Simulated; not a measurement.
# C (Fd-3m): H_i (10-fold void), q = 0, part 2 of 2

Aim: the structure, spin and electronic states of H_i (10-fold void) in C (Fd-3m) with charge 0. The model is a cell of 128 host atoms with 1 H put in.

Plane-wave PAW DFT, PBEsol; relaxation and single points of a defect supercell.

So far: Set-up; Relaxation, PBEsol.

### 3. Single point

Level of this step: plane-wave PAW DFT, PBEsol; single point of a neutral defect supercell on the structure relaxed with PBEsol.

The relaxed structure is kept and the sampling changed to a 2×2×2 shifted mesh. This run also reports how far each state near the gap is spread, and the spin density at the nuclei.

The sampling is now a 2×2×2 shifted mesh.

q0_M1.point/input.yaml reads:

```yaml
crystal:
  checkpoint: "../q0_M1.relax.run"
  host: checkpoint
basis:
  ecutwfc: 420
  xc_grid: 2
hamiltonian:
  xc: pbesol
kpoints:
  mp_grid: { grid: [2, 2, 2], shift: [0.5, 0.5, 0.5] }
magnetization:
  spin_polarized: true
  initial_magnetization: 1
  spin_locking: { lock_magnetization: hard }
scf:
  occupations: { method: fermi_dirac, width: 0.01 }
  max_iter: 80
output:
  forces: true
  eigenvalues: true
  charged_corrections:
    epsilon: 5.87
    static_epsilon: 5.87
    defect_position: [0.1875, 0.6875, 0.6875]
  eigenstates: { localisation: true }
  populations: true
  efg: {}
  band_densities: [{ bands: [v1, v1] }, { bands: [c1, c1] }]
  write_density: true
  write_potential: true
  volumetric_format: npy
checkpoint:
  read: "../q0_M1.relax.run"
  write: "../q0_M1.point.run"
  compress: false
  write_wavefunctions: false
  write_every: 100000
```

The run is started by

```sh
> dft run input.yaml --threads 8 --pin off --max-ram 22609MiB --backend cpu --events-out ev --progress --plain --runs-dir out
```

Numbers of over 12 decimals in the logs are rounded to 6 here.

Log:

```text
[...]
crystal.checkpoint: the structure is that of <dir>, a `relax` run, at its step 7: its result, under pbesol at a charge of 0 e; 129 atoms read, 0 with a starting moment; crystal.structure_sha256 for this input is
[...]
Crystal: 129 atoms, lattice volume = 718.125 Å³
Basis set: ecut = 420 eV, 14163 PW (Γ), exchange–correlation on 144×144×144 points (8 copies of the dense FFT grid, shifted against one another)
Bands: 386, of which v1, the nominal top of the filled ones, is band 257 counted from 1 (256 counted from 0)
Symmetry: 1 space group operations
[...]
k-points: 4 of 8 (time reversal used)
[...]
Starting moments: Σ|m| = 1 μB on 129 of 129 sites; this step starts from the density that it was given
[...]
SCF iter   6: F=-31583.156419 eV  HF=-31583.156419 eV  |F-HF|=1.91e-9  |Δ(HF+E_count)|=   4.81e-9  Δρ=7.91e-7 (↑6.84e-7 ↓7.91e-7)  dr2=8.77e-9  dr2_m=3.34e-10  M=1.000 μB ∫|m|=1.066 μB  ethr=1.95e-11  ⟨swp⟩=13.0  Hψ=17539  notcnv=0
SCF 1 converged in 6 iterations: F = -31583.156419 eV  dr2 = 8.77e-9
[...]
SCF converged after 6 iterations
Stability checked in part: among states of this total moment the steps that led to this state did not find it unstable. No probe was made; neither looks for a lower state of another moment (fixed_total_moment; see scf.lower_state_search)
Magnetization: 1.0000 μB (257.0000 up, 256.0000 down)
Absolute magnetization: 1.0669 μB (∫|ρ↑−ρ↓|, with the PAW one-centre terms)
[...]
Per-site moments (μB) at R_I (Å): [(0.000215679, 0.634476), (0.000144186, 0.634113), (0.000237338, 0.634123), [... 126 left out ...]
Free energy (F): -31583.156419 eV
[...]
Internal energy: -31583.156419 eV  (E = F + TS)
E sigma→0 (E₀):  -31583.156419 eV
Fermi energy:    16.182018 (↑ 16.782322, ↓ 14.968262) eV
[...]
--- Forces (eV/Å), atoms counted from 1 ---
  atom   1  C      0.03735225     0.03651665     0.03799277
  atom   2  C     -0.03842963    -0.03573937    -0.03700357
  [... 21 atoms left out ...]
  atom  24  C     -0.04698015    -0.04834628    -0.10725601
  [... 5 atoms left out ...]
  atom  30  C     -0.04794588    -0.10596536    -0.04532123
  atom  31  C      0.07356910     0.00481292     0.00421551
  atom  32  C     -0.01357381    -0.01707591    -0.01478974
  [... 22 atoms left out ...]
  atom  55  C      0.00290000     0.07207836     0.00530543
  atom  56  C     -0.01571562    -0.01275839    -0.01334835
  [... 4 atoms left out ...]
  atom  61  C      0.00378018     0.00454720     0.07273240
  atom  62  C     -0.01530668    -0.01477647    -0.01375655
  atom  63  C      0.03957276     0.03913622     0.03920703
  [... 65 atoms left out ...]
  atom 129  H      0.02481613     0.02550593     0.02748765
  max |Σ_I F_I| component: 1.22e-6 eV/Å
--- PAW observables at the nuclei: V_zz in 10²¹ V/m², potentials from the cell's mean, atoms counted from 1 ---
  [... 46 lines on atoms farther from the defect left out ...]
  atom  24  C  V_zz =    -0.343341   η = 0.5191   by run symmetry: allowed
            electrostatic potential = -419.179443 V   contact ρ = 859.413751 e/Å³   contact ρ_s (e/Å³): all electrons +0.407368, valence +0.417213
  [... 10 lines on atoms farther from the defect left out ...]
  atom  30  C  V_zz =    -0.343329   η = 0.5194   by run symmetry: allowed
[...]
atom  31  C  V_zz =    -0.015610   η = 0.1345   by run symmetry: allowed
[...]
atom  32  C  V_zz =    -0.346611   η = 0.5729   by run symmetry: allowed
[...]
atom  55  C  V_zz =    -0.015963   η = 0.1163   by run symmetry: allowed
[...]
atom  56  C  V_zz =    -0.346309   η = 0.5726   by run symmetry: allowed
[...]
atom  61  C  V_zz =    -0.015880   η = 0.1266   by run symmetry: allowed
[...]
atom  62  C  V_zz =    -0.346175   η = 0.5729   by run symmetry: allowed
[...]
atom  63  C  V_zz =    -0.018417   η = 0.0026   by run symmetry: allowed
[...]
atom 129  H  V_zz =    -0.011511   η = 0.0620   by run symmetry: allowed
[...]
--- Band table (eV; the first three rows and the last of 8) ---
[...]
[... further k-points left out ...]
--- Löwdin populations: 129 sites ---
  site symbol       q [e]    m [muB]
     0      C      3.9874     0.0006
     1      C      3.9870     0.0003
  [... 21 atoms left out ...]
    23      C      3.9900     0.0326
  [... 5 atoms left out ...]
    29      C      3.9900     0.0326
    30      C      4.0112     0.0020
    31      C      3.9901     0.0325
  [... 22 atoms left out ...]
    54      C      4.0112     0.0020
    55      C      3.9901     0.0325
  [... 4 atoms left out ...]
    60      C      4.0112     0.0020
    61      C      3.9901     0.0325
    62      C      4.0109     0.0015
  [... 65 atoms left out ...]
   128      H      0.8266     0.4614
  spilling = 0.003284 (of n_electrons = 513.000000)
--- Band densities, each state counted as filled ---
  window                                       electrons  max residual (eV)  cut levels
  bands: [v1, v1]                    1.000000 + 1.000000             2.8e-4           0
  bands: [c1, c1]                    1.000000 + 1.000000             1.0e-4           2
```

The job ended after 2.8 min (8 threads of Arm Neoverse V2, shared host; peak memory 9.2 GiB; 17 min of CPU time).

In the SCF lines HF is the Harris–Foulkes energy and dr2 the Hartree energy of the density residual, in eV; the loop may stop once dr2 is under the threshold and the program's other checks hold. Hψ counts applications of the Hamiltonian.

Under PBEsol at a 2×2×2 shifted mesh the largest force component on this structure is 0.11 eV/Å, so it isn't at rest in these settings.

From eigenstates.tsv, first k-point; energies on the run's zero. The participation number counts the atoms that a state is spread over, of 129; bands count from 0.

| spin | band | energy (eV) | occupation | participation | largest share on | share |
| --- | --- | --- | --- | --- | --- | --- |
| down | 250 | 12.004 | 1.00 | 94.3 | C63 | 0.02 |
| down | 251 | 12.265 | 1.00 | 128.2 | C72 | 0.01 |
| down | 252 | 12.265 | 1.00 | 128.2 | C34 | 0.01 |
| down | 253 | 12.788 | 1.00 | 128.2 | C63 | 0.01 |
| down | 254 | 13.300 | 1.00 | 128.2 | C31 | 0.01 |
| down | 255 | 13.301 | 1.00 | 128.2 | C61 | 0.01 |
| down | 256 | 16.629 | 0.00 | 10.3 | H129 | 0.29 |
| down | 257 | 18.036 | 0.00 | 127.9 | C49 | 0.01 |
| down | 258 | 18.036 | 0.00 | 127.9 | C30 | 0.01 |
| down | 259 | 18.052 | 0.00 | 124.4 | C63 | 0.01 |
| down | 260 | 18.092 | 0.00 | 122.3 | C61 | 0.01 |
| up | 251 | 12.257 | 1.00 | 128.2 | C97 | 0.01 |
| up | 252 | 12.258 | 1.00 | 128.2 | C34 | 0.01 |
| up | 253 | 12.780 | 1.00 | 128.1 | C63 | 0.01 |
| up | 254 | 13.293 | 1.00 | 128.1 | C33 | 0.01 |
| up | 255 | 13.293 | 1.00 | 128.1 | C71 | 0.01 |
| up | 256 | 15.498 | 1.00 | 7.5 | H129 | 0.35 |
| up | 257 | 18.027 | 0.00 | 127.9 | C24 | 0.01 |
| up | 258 | 18.027 | 0.00 | 127.9 | C30 | 0.01 |
| up | 259 | 18.043 | 0.00 | 124.5 | C63 | 0.01 |
| up | 260 | 18.084 | 0.00 | 122.3 | C61 | 0.01 |
| up | 261 | 18.084 | 0.00 | 122.3 | C55 | 0.01 |

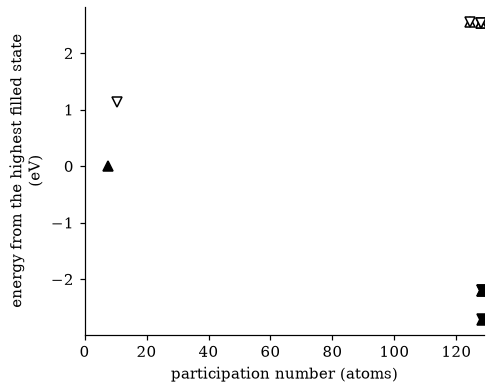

States next to the filling edge at the first k-point: energy against spread. Filled marks are occupied, open marks empty; triangles up and down are the spins.

Under PBEsol at the first k-point of a 2×2×2 shifted mesh, the highest filled state is spin up, spread over 7 of 129 atoms, and the lowest empty one, 1.13 eV above it, is spin down, spread over 10 of 129 atoms.

Löwdin populations of the atoms near the centre, and their excess over far atoms of the same element, which can also hold differences between inequivalent host sites (the log counts sites from 0):

| atom | distance from the centre (Å) | electrons | excess |
| --- | --- | --- | --- |
| H129 | 0.01 | 0.827 | - |
| C63 | 1.54 | 4.011 | 0.024 |
| C31 | 1.54 | 4.011 | 0.024 |
| C55 | 1.55 | 4.011 | 0.024 |
| C61 | 1.55 | 4.011 | 0.024 |
| C32 | 1.80 | 3.990 | 0.003 |
| C24 | 1.80 | 3.990 | 0.003 |
| C56 | 1.80 | 3.990 | 0.003 |

The largest moments in the atoms' spheres: H129 0.36, C128 0.02, C48 0.02, C60 0.02, C64 0.02, C24 0.02 μB.

Contact couplings A = (2/3) μ0 ge μB gN μN ρs / (2S h), for each element's most abundant magnetic isotope:

| atom | isotope | distance from the centre (Å) | contact spin density (e/Å³) | A (MHz) |
| --- | --- | --- | --- | --- |
| H129 | 1H | 0.01 | 1.82 | 1208.1 |
| C24 | 13C | 1.80 | 0.407 | 67.9 |
| C30 | 13C | 1.81 | 0.407 | 67.8 |
| C54 | 13C | 1.81 | 0.407 | 67.8 |
| C32 | 13C | 1.80 | 0.400 | 66.6 |
| C56 | 13C | 1.80 | 0.400 | 66.6 |
| C62 | 13C | 1.81 | 0.399 | 66.5 |
| C128 | 13C | 3.09 | 0.334 | 55.7 |
| C48 | 13C | 3.10 | 0.334 | 55.6 |
| C60 | 13C | 3.10 | 0.334 | 55.6 |

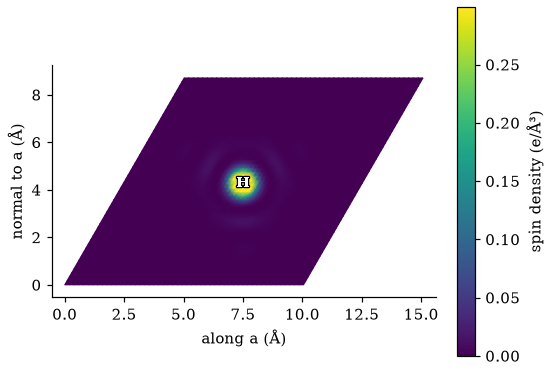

Spin density in the ac plane at fractional y = 0.688, through the centre, with atoms of H within 0.45 Å of it.

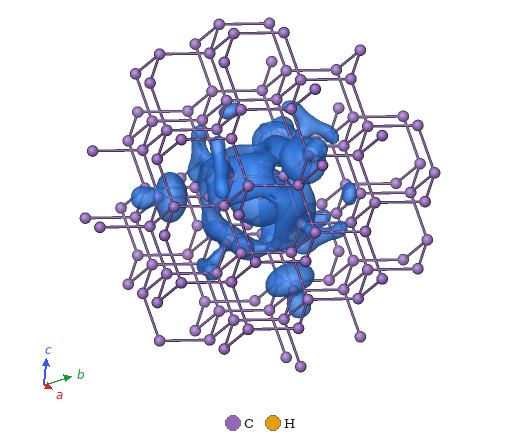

Surface of spin density = 0.0073 e/Å³, which holds about 70 % of the integral of its size. Atoms within 5.5 Å of the centre are drawn.

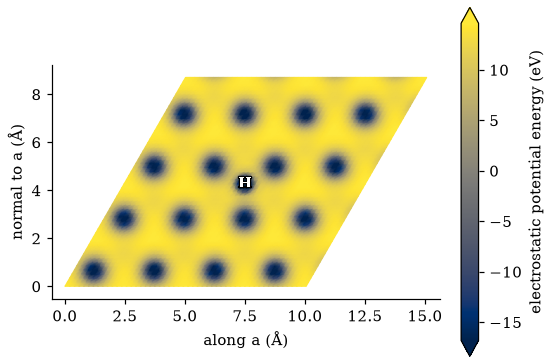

Electrostatic potential energy in the ac plane at fractional y = 0.688, through the centre, with atoms of H within 0.45 Å of it. With pseudopotentials it is smooth inside the atoms' cores, unlike the true potential.

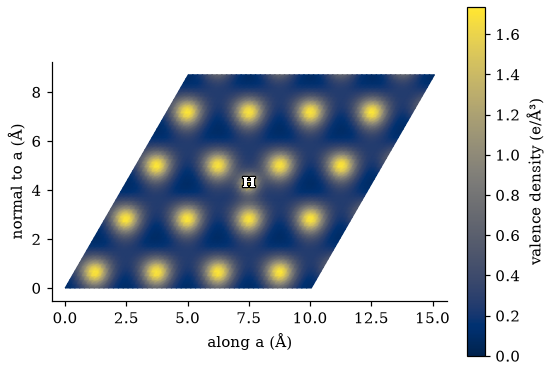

Valence density in the ac plane at fractional y = 0.688, through the centre, with atoms of H within 0.45 Å of it. It is the smooth field of the valence electrons, not physical close to the nuclei.

### 4. Summary of results

* charge: 0
* total moment: 1.00 μB, locked in the input
* energy gained in the first finished relaxation of this state as set up: 7.75 eV, from the start as set up
* largest displacement from the places given at the start: 0.03 Å
* neighbours of H129: C 1.54, C 1.54, C 1.54, C 1.55, C 1.80, C 1.80, C 1.80, C 1.81, C 1.81, C 1.81 Å
* highest filled state at the first k-point: spin up, spread over 7 of 129 atoms
* lowest empty state at the first k-point: 1.13 eV above it, spin down, spread over 10 of 129 atoms
* largest moment in an atom's sphere: 0.36 μB on H129
* largest contact hyperfine coupling: 1208 MHz (1H, H129)

At charge 0 the cell relaxes by 7.75 eV from its start (a figure that depends in part on that start) in its first finished relaxation; after the last one (PBEsol) atoms stand up to 0.03 Å from the places given at the start; at the first k-point the highest filled state is spread over 7 of 129 atoms and the lowest empty one lies 1.13 eV above it. place-levels (PBEsol) holds charge 0 at 1 μB, and puts (+1/0) at 2.08 eV and (0/−1) at 3.55 eV above the valence top, with a gap of 4.02 eV. The energy fell by 7.749 eV from the randomly displaced start; against the sites as typed, C56 ends farthest off, by 0.03 Å, once the mean shift is taken out. Keep in mind: PBEsol makes the gap too small and tends to spread out bound carriers; force components of up to 0.11 eV/Å remain in a run at the final settings.

[Logs are printed without paths, hosts, clocks, repeated set-up lines and the standing remarks that a program may print on its own settings, such as how far it seeks lower states.]

[Hosts, paths, dates, database ids (printed as entryN), source tags and the programs' standing remarks are cut or masked in the printed files.]

[A defect's name tells the site on which it was built; relaxed atoms can leave that site.]

[For some hosts the program warned that the k-mesh of the response run may be too coarse for force constants and the static dielectric constant; such warnings are not shown here.]
